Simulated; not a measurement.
## Single-point calculation, with input and output: CuCl

The run: single-point calculation of CuCl (4 atoms in the cell). Method and program: DFT r2SCAN, scalar-relativistic, plane waves, PAW, no spin polarisation.

The structure was made by swapping elements on the sites of another compound; it need not be a known phase. It belongs to a series of runs on one base structure; here: band edges sought over the zone.

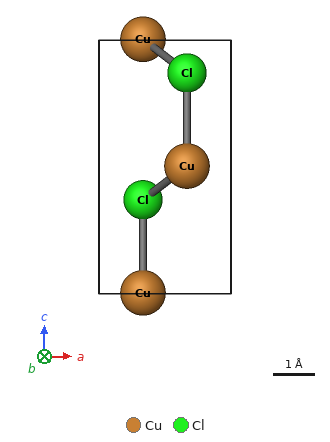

The structure as given in the input (ball-and-stick view of the cell of the calculation, along the b axis). Near neighbours in the crystal (not all of them lie inside the picture): Cu has 4 Cl at 2.30 to 2.33 Å; Cl has 4 Cu at 2.30 to 2.33 Å.

Key numbers

```tsv
quantity	value
outcome	converged
space group (tolerance 0.01 Å)	P6₃mc (186)
electrons treated	52
free energy	−15431.7240 eV
Fermi energy	8.094 eV
gap on the k-point mesh	1.01 eV
gap on the band path	1.01 eV
pressure	−0.02 GPa
largest force (length of the vector)	0.001 eV/Å
hardware	1 thread of Intel Xeon @ 2.50GHz (Skylake/Cascade Lake), 189 GiB of memory available, shared host
wall time	53 s
peak memory	0.57 GiB
```

Input file
```yaml
crystal:
  lattice:
    - [3.76518531, 0.0, 0.0]
    - [-1.882592655, 3.2607461284, 0.0]
    - [0.0, 0.0, 6.2631984336]
  atoms:
    - { symbol: Cu, position: [0.3333333333, 0.6666666667, 0.0038568187] }
    - { symbol: Cu, position: [0.6666666667, 0.3333333333, 0.5038568187] }
    - { symbol: Cl, position: [0.3333333333, 0.6666666667, 0.3711431813] }
    - { symbol: Cl, position: [0.6666666667, 0.3333333333, 0.8711431813] }
basis:
  ecutwfc: 500
kpoints:
  mp_grid: { grid: [12, 12, 4] }
  band_path: { path: [VBM, CBM], npoints: 2 }
hamiltonian:
  xc: r2scan
scf:
  occupations: { method: gaussian, width: 0.02 }
output:
  forces: true
  stress: true
  eigenvalues: true
checkpoint:
  read: start.run
  write: ck
  compress: false
  write_wavefunctions: false
  write_every: 100000
```

Run as:
```bash
dft run input.yaml --threads 1 --pin off --max-ram 2560MiB --backend cpu --events-out ev --progress --plain --runs-dir out
```

Output
```
Engine: dft, x86_64-unknown-linux-gnu
Pseudopotentials: kind: paw
Pseudopotential: Cu, paw, valence charge 19, recommended cutoff 500 eV (meta_gga), Cu.paw
Pseudopotential: Cl, paw, valence charge 7, recommended cutoff 500 eV (meta_gga), Cl.paw
Functional definition: r2SCAN
  parameter k0 = 0.174
  parameter k1 = 0.065
  parameter a1 = 4.9479
  exchange = r2scan_x(k0 = k0, k1 = k1, a1 = a1)
  correlation = r2scan_c
Crystal: 4 atoms, lattice volume = 76.895 Å³
Basis set: ecut = 500 eV, 1967 PW (Γ), exchange–correlation on 120×120×192 points (64 copies of the dense FFT grid, shifted against one another)
Bands: 32, of which v1, the nominal top of the filled ones, is band 26 counted from 1 (25 counted from 0)
Symmetry: 12 space group operations
Space group: P63mc (ITA 186), of the structure as read, at distance tolerance 4.3e-5 Å
k-points: 57 of 576 (time reversal used)
Non-local potential: Cu, projectors of the file, l = 0: 3, l = 1: 2, l = 2: 3, l = 3: 1
Non-local potential: Cl, projectors of the file, l = 0: 2, l = 1: 2, l = 2: 2
PAW form: soft (Blöchl's): semilocal exchange-correlation on the pseudo side does not see the compensation charge
PAW frozen core: Cu, regenerated for the run's functional (the file was generated under x = pbe(κ = 0.804, μ = 0.2195149727645171), c = pbe(β = 0.06672455060314922))
PAW frozen core: Cl, regenerated for the run's functional (the file was generated under x = pbe(κ = 0.804, μ = 0.2195149727645171), c = pbe(β = 0.06672455060314922))
PAW one-centre angular grid: Cu, 590 points (default); XC on 160 Gauss nodes
PAW one-centre angular grid: Cl, 302 points (default); XC on 160 Gauss nodes
Initial density: read from a saved state, or passed on in memory by an earlier SCF of this step, an earlier step, the calling program or the single point that the run made first
Stability of the state it starts from, as read at its close in the unpolarized treatment: not read negative (Ritz values of 1 − χ₀K, real part plus size of imaginary part, from 0.98 to 1.1, by its mixing steps under the symmetry group of the SCF that read it)
Initial wavefunctions: pseudopotential atomic-orbital guess
Functional: x = r2scan, c = r2scan; τ floored in thin density (d = 2e-4 eV/Å³)
iter 1 solved again at ethr=1.49e-7 eV; its pass at ethr=3.10e-3 eV (dr2=7.73e-5 eV) is discarded
SCF iter   1: F=—  HF=-15431.723988 eV  |F-HF|=—  |Δ(HF+E_count)|=         —  Δρ=7.40e-7  dr2=4.98e-10  dr2_τ=7.91e-11  ethr=1.49e-7  ⟨swp⟩=3.1  Hψ=12696  notcnv=0
eigensolver tolerance schedule: the retry pair's looser diagonalisation over-reported the residual by 155259.58 of it (diagonalisation noise at an unbounded share of the residual, at the tolerance the schedule requests for it); recorded, not acted on — ethr = c·dr2/N_el stays at c = 1.0e-1
preconditioner: auto → Resta (q_TF=auto, 2.556 Å⁻¹)  ε∞=7.0  [insulator: Δε(μ)=1.011 eV  Ē_g=10.358 eV  σ=0.020 eV  W_gap=1.00  n_scr=22 (ndim 8)  ℏωp=25.4 eV  f_vac=0.136  D(μ)=0.00/eV (n_scr^D=0)  ε∞_Penn≈7.0]
SCF iter   2: F=-15431.723988 eV  HF=-15431.723988 eV  |F-HF|=3.27e-11  |Δ(HF+E_count)|=   1.09e-7  Δρ=4.19e-7  dr2=9.17e-11  dr2_τ=4.76e-11  ethr=1.00e-12  ⟨swp⟩=5.3  Hψ=7050  notcnv=0
SCF 1 converged in 2 iterations: F = -15431.723988 eV  dr2 = 9.17e-11
  greatest PAW one-centre occupation: 1.000 electrons in one spin orbital (limit 2), on the Cu atom at site 0 (counted from 0), in its partial waves of l = 1
NSCF: frozen V_eff on 28 k-points
NSCF: frozen V_eff on 28 k-points
NSCF: frozen V_eff on 2 k-points
NSCF: frozen V_eff on 3 k-points
NSCF: frozen V_eff on 3 k-points
NSCF: frozen V_eff on 3 k-points
NSCF: frozen V_eff on 3 k-points
NSCF: frozen V_eff on 3 k-points
NSCF: frozen V_eff on 3 k-points
SCF converged after 2 iterations
Free energy (F): -15431.723988 eV
Harris-Foulkes:  -15431.723988 eV  (|F-HF|=3.27e-11)
Internal energy: -15431.723988 eV  (E = F + TS)
E sigma→0 (E₀):  -15431.723988 eV
Fermi energy:    8.093950 eV
--- Per-component energies (eV) ---
  E_band       = -1078.593302
  E_kinetic    = 923.582746
  E_local      = -11678.378774  (includes V_loc(G=0)·N_el)
  E_nonlocal   = 887.045622
  E_hartree    = 5152.113128
  E_xc         = -370.117776
  E_vxc        = -509.049038  (∫ρ·V_xc dr)
  E_paw        = -4723.614986  (= ΣΔE_a)
  E_vpaw       = -1036.409998  (= ΣTr[D̂ρ^β])
  E_aug_tail   = 0.000370  (compensation charges beyond the density's cutoff)
  E_vtau       = 30.388681  (kinetic-family band-sum trace: ∫τ·v_τ [+ j·A + Jᵃ·Aᵃ] dr)
  E_ewald      = -5621.479288
  E_core_change = -0.875030  (= ΣΔE_core)
  E_smearing   = -0.000000  (= −TS)
  E_closure    = 0.000000  (closes the sum)
  Σ components = -15431.723988   (vs F -15431.723988, Δ=0.00e0)
--- Forces (eV/Å), atoms counted from 1 ---
  atom   1  Cu    -0.00000000     0.00000000     0.00068371
  atom   2  Cu     0.00000000     0.00000000     0.00068371
  atom   3  Cl     0.00000000    -0.00000000    -0.00068812
  atom   4  Cl     0.00000000    -0.00000000    -0.00068812
  max |Σ_I F_I| component: 8.82e-6 eV/Å
--- Stress (GPa, compression-positive) ---
       -0.032496       0.000000       0.000000
        0.000000      -0.032496       0.000000
        0.000000      -0.000000       0.008752
  P = ⅓ Tr σ = -0.0187 GPa (-0.187 kbar)
--- Band table (eV; the first three rows and the last of 57) ---
  k-point 0: bands = ["-107.3006", "-107.3005", "-63.1907", "-63.1901", "-63.1859", "-63.1859", "-63.1858", "-63.1858", "-10.4063", "-9.9332", "0.4525", "2.1986", "2.3545", "2.3545", "2.3719", "2.3719", "5.9141", "5.9141", "6.1001", "6.1130", "6.1130", "6.9538", "6.9538", "7.5398", "7.5883", "7.5883", "8.5993", "10.9272", "14.6787", "14.7666", "14.7666", "14.9106"]
  k-point 1: bands = ["-107.3006", "-107.3005", "-63.1906", "-63.1902", "-63.1859", "-63.1859", "-63.1858", "-63.1858", "-10.3413", "-10.0072", "0.6697", "1.8874", "2.3548", "2.3548", "2.3670", "2.3670", "5.9514", "5.9514", "6.0958", "6.0958", "6.2715", "7.0321", "7.0321", "7.1879", "7.4839", "7.4839", "9.2957", "10.8502", "14.2481", "14.4174", "14.8145", "14.8145"]
  k-point 2: bands = ["-107.3005", "-107.3005", "-63.1904", "-63.1904", "-63.1859", "-63.1859", "-63.1859", "-63.1859", "-10.1788", "-10.1788", "1.2347", "1.2347", "2.3586", "2.3586", "2.3586", "2.3586", "6.0329", "6.0329", "6.0329", "6.0329", "6.6929", "6.6929", "7.2457", "7.2457", "7.2457", "7.2457", "10.3509", "10.3509", "13.8840", "13.8840", "15.0702", "15.0702"]
  k-point 56: bands = ["-107.3005", "-107.3005", "-63.1904", "-63.1904", "-63.1863", "-63.1863", "-63.1862", "-63.1862", "-9.7929", "-9.7929", "0.8693", "0.8693", "1.4945", "1.4945", "2.3378", "2.3378", "5.8682", "5.8682", "6.1002", "6.1002", "6.3347", "6.3347", "6.4102", "6.4102", "6.7474", "6.7474", "12.4588", "12.4588", "13.4290", "13.4290", "14.3349", "14.3349"]
```

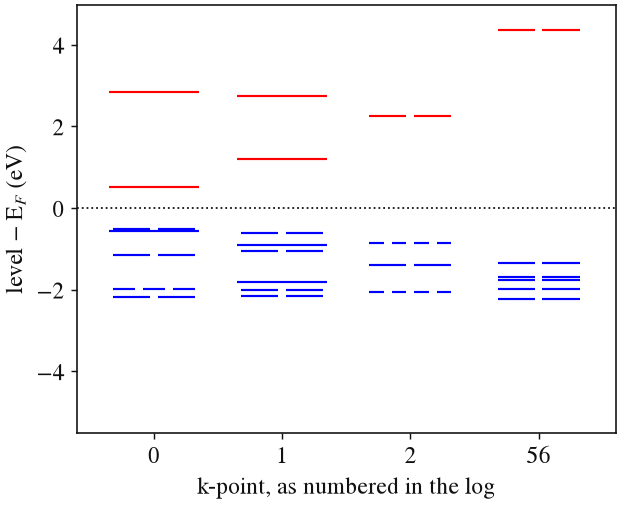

Kohn–Sham levels near the Fermi level (dotted) at the few k-points that the log prints; levels within 0.02 eV of each other stand side by side. Among these points the highest filled and lowest empty levels are 1.01 eV apart, which is the gap on the mesh.
